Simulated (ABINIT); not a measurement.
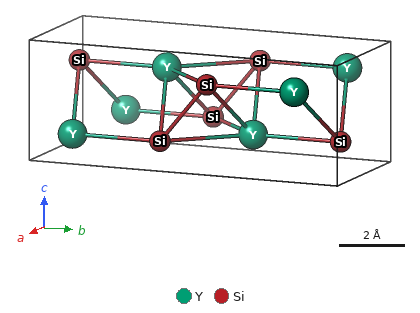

The input geometry (ball-and-stick view of the cell 2 times as large as that of the calculation, set on its symmetry axes, seen slightly off an axis). An atom can appear more than once, as a periodic image.

YSi: positron calculation (part 1 of 2)

YSi (Cmcm, 4 atoms in the cell), computed with Kohn-Sham DFT of a periodic cell, PBEsol, JTH PAW PBE v2.0, no spin polarisation (ABINIT 10.8.3).

The structure derives from a Materials Project entry.

**The input**
```
# Datasets
ndtset 2

# Pseudopotentials
pp_dirpath "./"
pseudos "Y.GGA_PBE-JTH.xml, Si.GGA_PBE-JTH.xml"

# Structure
acell 5.6329215029 5.6329215029 3.8265104 Angstrom
rprim
     0.3746743815    -0.9271564635     0.0000000000
     0.3746743815     0.9271564635     0.0000000000
     0.0000000000     0.0000000000     1.0000000000
ntypat 2
znucl 39 14
natom 4
typat 1 1 2 2
chkprim 0
chksymtnons 0
tolsym 1.0e-6
xred
   0.8597630700   0.1402369300            1/4
   0.1402369300   0.8597630700            3/4
   0.5760100800   0.4239899200            1/4
   0.4239899200   0.5760100800            3/4

# Plane-wave basis
ecut 435.382180 eV
pawecutdg 32.0
ecutsm 0.5

# Exchange and correlation
ixc -116133

# SCF cycle
nstep 80

# Output
iomode 3
prteig 0
prtebands 0
prtwf 0

# Dataset 1: electrons
kptopt1 1
ngkpt1 5 5 5
nshiftk1 1
shiftk1 0.0 0.0 0.0
nband1 19
occopt1 3
tsmear1 0.05 eV
tolvrs1 1.0e-10
prtden1 1

# Dataset 2: positron in the electrons' density
positron2 1
ixcpositron2 1
getden2 1
kptopt2 0
nkpt2 1
kpt2 0.0 0.0 0.0
nband2 1
occopt2 2
occ2 1.0
posocc2 1.0
toldfe2 1.0e-7
nline2 10
nnsclo2 2
optforces2 0
optstress2 0
prtden2 0
```

Run on 1 thread of Arm Neoverse V1, 24 GiB of memory available, shared host.

Launch command:
```bash
abinit run.abi > log 2>&1
```

**The program's output**
```
.Version 10.8.3 of ABINIT
 DATASET    1 : space group Cm c m (# 63); Bravais oC (1-face-center ortho.)
================================================================================
 Values of the parameters that define the memory need for DATASET  1.
     intxc =       0    ionmov =       0      iscf =      17    lmnmax =      18
     lnmax =       6     mgfft =      40  mpssoang =       3    mqgrid =    3001
     natom =       4  nloc_mem =       2    nspden =       1   nspinor =       1
    nsppol =       1      nsym =       8    n1xccc =       1    ntypat =       2
    occopt =       3   xclevel =       2
       mpw =        1757          nfft =       48000          nkpt =          27
 PAW method is used; the additional fine FFT grid is defined by:
   mgfftf=        60    nfftf =    144000
================================================================================
================================================================================

 DATASET    2 : space group Cm c m (# 63); Bravais oC (1-face-center ortho.)
================================================================================
 Values of the parameters that define the memory need for DATASET  2.
     intxc =       0    ionmov =       0      iscf =      17    lmnmax =      18
     lnmax =       6     mgfft =      40  mpssoang =       3    mqgrid =    3001
     natom =       4  nloc_mem =       2    nspden =       1   nspinor =       1
    nsppol =       1      nsym =       8    n1xccc =       1    ntypat =       2
    occopt =       2   xclevel =       2
       mpw =         874          nfft =       48000          nkpt =           1
 PAW method is used; the additional fine FFT grid is defined by:
   mgfftf=        60    nfftf =    144000
================================================================================
================================================================================

--------------------------------------------------------------------------------
------------- Echo of variables that govern the present computation ------------
--------------------------------------------------------------------------------
 -outvars: echo values of preprocessed input variables --------
            acell      1.0644678929E+01  1.0644678929E+01  7.2310566739E+00 Bohr
              amu      8.89058500E+01  2.80855000E+01
          chkprim           0
      chksymtnons           0
             ecut      1.60000000E+01 Hartree
           ecutsm      5.00000000E-01 Hartree
           getden1          0
           getden2          1
              ixc     -116133
           jdtset        1    2
           kptopt1          1
           kptopt2          0
         kptrlatt        5    0    0      0    5    0      0    0    5
          kptrlen1     3.61552834E+01
          kptrlen2     3.00000000E+01
            natom           4
            nband1         19
            nband2          1
           ndtset           2
            ngfft          40      40      30
          ngfftdg          60      60      40
             nkpt1         27
             nkpt2          1
            nline1          4
            nline2         10
           nnsclo1          0
           nnsclo2          2
            nstep          80
             nsym           8
           ntypat           2
           occopt1          3
           occopt2          2
        optforces1          2
        optforces2          0
        optstress1          1
        optstress2          0
        pawecutdg      3.20000000E+01 Hartree
         positron1          0
         positron2          1
           prtden1          1
           prtden2          0
        prtebands           0
           prteig           0
            prtwf           0
            rprim      3.7467438150E-01 -9.2715646350E-01  0.0000000000E+00
                       3.7467438150E-01  9.2715646350E-01  0.0000000000E+00
                       0.0000000000E+00  0.0000000000E+00  1.0000000000E+00
           shiftk1     0.00000000E+00  0.00000000E+00  0.00000000E+00
           shiftk2     5.00000000E-01  5.00000000E-01  5.00000000E-01
          spgroup          63
           toldfe1     0.00000000E+00 Hartree
           toldfe2     1.00000000E-07 Hartree
           tolsym      1.00000000E-06
           tolvrs1     1.00000000E-10
           tolvrs2     0.00000000E+00
           tsmear1     1.83746611E-03 Hartree
           tsmear2     1.00000000E-02 Hartree
            typat      1  1  2  2
           useylm           1
           xangst      2.1105113801E+00 -3.7577969164E+00  9.5662760000E-01
                       2.1105113801E+00  3.7577969164E+00  2.8698828000E+00
                       2.1105113801E+00 -7.9394042374E-01  9.5662760000E-01
                       2.1105113801E+00  7.9394042374E-01  2.8698828000E+00
            xcart      3.9882884941E+00 -7.1012070088E+00  1.8077641685E+00
                       3.9882884941E+00  7.1012070088E+00  5.4232925055E+00
                       3.9882884941E+00 -1.5003299612E+00  1.8077641685E+00
                       3.9882884941E+00  1.5003299612E+00  5.4232925055E+00
             xred      8.5976307000E-01  1.4023693000E-01  2.5000000000E-01
                       1.4023693000E-01  8.5976307000E-01  7.5000000000E-01
                       5.7601008000E-01  4.2398992000E-01  2.5000000000E-01
                       4.2398992000E-01  5.7601008000E-01  7.5000000000E-01
            znucl       39.00000   14.00000

================================================================================

 chkinp: Checking input parameters for consistency, jdtset=   1.

 chkinp: Checking input parameters for consistency, jdtset=   2.

================================================================================
== DATASET  1 ==================================================================

--- !DatasetInfo
iteration_state: {dtset: 1, }
dimensions: {natom: 4, nkpt: 27, mband: 19, nsppol: 1, nspinor: 1, nspden: 1, mpw: 1757, }
cutoff_energies: {ecut:  16.0, pawecutdg:  32.0, }
electrons: {nelect:   3.00000000E+01, charge:   0.00000000E+00, occopt:   3.00000000E+00, tsmear:   1.83746611E-03, }
meta: {optdriver: 0, ionmov: 0, optcell: 0, iscf: 17, paral_kgb: 0, }
...

 Real(R)+Recip(G) space primitive vectors, cartesian coordinates (Bohr,Bohr^-1):
 R(1)=  3.9882885 -9.8692829  0.0000000  G(1)=  0.1253671 -0.0506622  0.0000000
 R(2)=  3.9882885  9.8692829  0.0000000  G(2)=  0.1253671  0.0506622  0.0000000
 R(3)=  0.0000000  0.0000000  7.2310567  G(3)=  0.0000000  0.0000000  0.1382924
 Unit cell volume ucvol=  5.6925116E+02 bohr^3
 Angles (23,13,12)=  9.00000000E+01  9.00000000E+01  1.35991622E+02 degrees

 Coarse grid specifications (used for wave-functions):

 getcut: wavevector=  0.0000  0.0000  0.0000  ngfft=  40  40  30
         ecut(hartree)=     16.000   => boxcut(ratio)=   2.08770

 Fine grid specifications (used for densities):

 getcut: wavevector=  0.0000  0.0000  0.0000  ngfft=  60  60  40
         ecut(hartree)=     32.000   => boxcut(ratio)=   2.17229

--- Pseudopotential description ------------------------------------------------
- pspini: atom type   1  psp file is ./Y.GGA_PBE-JTH.xml
 Pseudopotential format is: paw10
 basis_size (lnmax)=  6 (lmn_size= 18), orbitals=   0   0   1   1   2   2
 Spheres core radius: rc_sph= 2.22006614
 Shapefunction is BESSEL type: shapef(r,l)=aa(1,l)*jl(q(1,l)*r)+aa(2,l)*jl(q(2,l)*r)
 Radius for shape functions =  1.86063522
 Compensation charge density is not taken into account in XC energy/potential

- pspini: atom type   2  psp file is ./Si.GGA_PBE-JTH.xml
 Pseudopotential format is: paw10
 basis_size (lnmax)=  4 (lmn_size=  8), orbitals=   0   0   1   1
 Spheres core radius: rc_sph= 1.90944987
 Shapefunction is BESSEL type: shapef(r,l)=aa(1,l)*jl(q(1,l)*r)+aa(2,l)*jl(q(2,l)*r)
 Radius for shape functions =  1.60149249
 Compensation charge density is not taken into account in XC energy/potential

   1.18892665E+03                                ecore*ucvol(ha*bohr**3)
--------------------------------------------------------------------------------

================================================================================

--- !BeginCycle
iteration_state: {dtset: 1, }
solver: {iscf: 17, nstep: 80, nline: 4, wfoptalg: 10, }
tolerances: {tolvrs: 1.00E-10, }
...

     iter   Etot(hartree)      deltaE(h)  residm     nres2
 ETOT  1  -85.370195839743    -8.537E+01 1.516E-01 3.183E+00
 ETOT  2  -85.499246285289    -1.291E-01 2.055E-02 4.283E-01
 ETOT  3  -85.499980684514    -7.344E-04 9.747E-03 1.187E-01
 ETOT  4  -85.500150503683    -1.698E-04 5.620E-03 3.833E-03
 ETOT  5  -85.500254599183    -1.041E-04 1.966E-03 3.833E-04
 ETOT  6  -85.500292982993    -3.838E-05 1.937E-03 2.867E-04
 ETOT  7  -85.500306723332    -1.374E-05 4.352E-04 1.981E-05
 ETOT  8  -85.500312236558    -5.513E-06 5.527E-04 2.261E-05
 ETOT  9  -85.500314438469    -2.202E-06 1.552E-04 1.845E-06
 ETOT 10  -85.500315344651    -9.062E-07 2.133E-04 3.539E-06
 ETOT 11  -85.500315730408    -3.858E-07 8.392E-05 2.614E-07
 ETOT 12  -85.500315897178    -1.668E-07 1.287E-04 4.313E-07
 ETOT 13  -85.500315970559    -7.338E-08 5.345E-05 1.912E-07
 ETOT 14  -85.500316003213    -3.265E-08 8.171E-05 3.987E-08
 ETOT 15  -85.500316017945    -1.473E-08 3.146E-05 9.462E-08
 ETOT 16  -85.500316024651    -6.705E-09 4.837E-05 3.693E-10
 ETOT 17  -85.500316027728    -3.077E-09 1.766E-05 3.596E-08
 ETOT 18  -85.500316029146    -1.418E-09 2.747E-05 3.527E-09
 ETOT 19  -85.500316029804    -6.584E-10 1.315E-05 2.160E-08
 ETOT 20  -85.500316030105    -3.008E-10 1.525E-05 6.054E-09
 ETOT 21  -85.500316030246    -1.412E-10 1.103E-05 1.393E-08
 ETOT 22  -85.500316030312    -6.614E-11 1.274E-05 8.410E-09
 ETOT 23  -85.500316030346    -3.332E-11 9.115E-06 1.485E-08
 ETOT 24  -85.500316030359    -1.353E-11 1.049E-05 1.092E-08
 ETOT 25  -85.500316030365    -6.153E-12 7.425E-06 1.269E-08
 ETOT 26  -85.500316030369    -3.354E-12 1.073E-05 1.137E-08
 ETOT 27  -85.500316030370    -1.776E-12 5.976E-06 1.297E-08
 ETOT 28  -85.500316030372    -2.061E-12 1.132E-05 1.267E-08
 ETOT 29  -85.500316030372     2.558E-13 4.763E-06 1.302E-08
 ETOT 30  -85.500316030372     3.979E-13 1.181E-05 1.291E-08
 ETOT 31  -85.500316030371     9.379E-13 4.537E-06 1.240E-08
 ETOT 32  -85.500316030373    -2.501E-12 1.218E-05 1.488E-08
 ETOT 33  -85.500316030371     2.032E-12 4.648E-06 1.167E-08
 ETOT 34  -85.500316030370     9.805E-13 1.240E-05 8.011E-09
 ETOT 35  -85.500316030368     2.586E-12 4.702E-06 5.239E-09
 ETOT 36  -85.500316030365     2.686E-12 1.246E-05 8.712E-10
 ETOT 37  -85.500316030364     1.009E-12 4.698E-06 1.137E-12

 At SCF step   37       nres2   =  1.14E-12 < tolvrs=  1.00E-10 =>converged.

 Cartesian components of stress tensor (hartree/bohr^3)
  sigma(1 1)= -1.83267846E-07  sigma(3 2)=  0.00000000E+00
  sigma(2 2)= -1.33266946E-07  sigma(3 1)=  0.00000000E+00
  sigma(3 3)= -1.75122636E-07  sigma(2 1)=  0.00000000E+00

--- !ResultsGS
iteration_state: {dtset: 1, }
comment   : Summary of ground state results
lattice_vectors:
- [  3.9882885,  -9.8692829,   0.0000000, ]
- [  3.9882885,   9.8692829,   0.0000000, ]
- [  0.0000000,   0.0000000,   7.2310567, ]
lattice_lengths: [  10.64468,   10.64468,    7.23106, ]
lattice_angles: [ 90.000,  90.000, 135.992, ] # degrees, (23, 13, 12)
lattice_volume:   5.6925116E+02
convergence: {deltae:  1.009E-12, res2:  1.137E-12, residm:  4.698E-06, diffor: null, }
etotal    :  -8.55003160E+01
entropy   :   0.00000000E+00
fermie    :   3.20743289E-01
cartesian_stress_tensor: # hartree/bohr^3
- [ -1.83267846E-07,   0.00000000E+00,   0.00000000E+00, ]
- [  0.00000000E+00,  -1.33266946E-07,   0.00000000E+00, ]
- [  0.00000000E+00,   0.00000000E+00,  -1.75122636E-07, ]
pressure_GPa:   4.8217E-03
xred      :
- [  8.5976E-01,   1.4024E-01,   2.5000E-01,  Y]
- [  1.4024E-01,   8.5976E-01,   7.5000E-01,  Y]
- [  5.7601E-01,   4.2399E-01,   2.5000E-01, Si]
- [  4.2399E-01,   5.7601E-01,   7.5000E-01, Si]
cartesian_forces: # hartree/bohr
- [ -3.35251996E-21,  -1.20196704E-05,  -0.00000000E+00, ]
- [  1.65845407E-21,   1.20196704E-05,  -0.00000000E+00, ]
- [ -4.11404559E-22,   2.15796111E-05,   2.18186896E-31, ]
- [  2.10547045E-21,  -2.15796111E-05,  -2.18186896E-31, ]
force_length_stats: {min:   1.20196704E-05, max:   2.15796111E-05, mean:   1.67996407E-05, }
...

 Integrated electronic density in atomic spheres:
 ------------------------------------------------
 Atom  Sphere_radius  Integrated_density
    1        2.22007          8.10793347
    2        2.22007          8.10793347
    3        1.90945          1.52699297
    4        1.90945          1.52699297

================================================================================

 ----iterations are completed or convergence reached----
```

Time and hardware: the ABINIT run behind this (4 atoms in its input) needed 1.9 min of wall time on one thread of Arm Neoverse V1. The machine was shared, so the time is rough.
